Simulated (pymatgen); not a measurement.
# KGa₃: powder lines when the lattice is scaled

KGa₃ (space group I4̄m2, No. 119); a = 6.278 Å and c = 14.799 Å. Kinematic patterns for Cu Kα radiation (1.5418 Å), computed for this cell and for copies with all axes scaled by −2.0 % and +0.5 %.

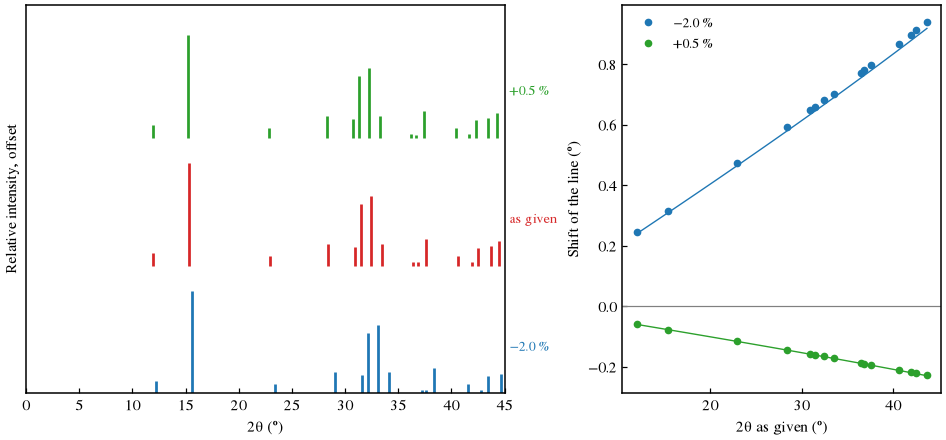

When every axis shrinks by 2.0 %, (002) at 11.96° moves by 0.24° and (301) at 43.69° by 0.94°. Differentiating Bragg's law gives Δ(2θ) = −2 tan θ · Δd/d (the curves on the right), so the same strain shifts lines at high angles most. That's why lattice constants are best taken from them.

Measured cost of the runs behind these results (pymatgen, X-ray powder pattern, KGa3): 3 runs, 1.5 s each, on 1 thread of Arm Neoverse V1, shared host.
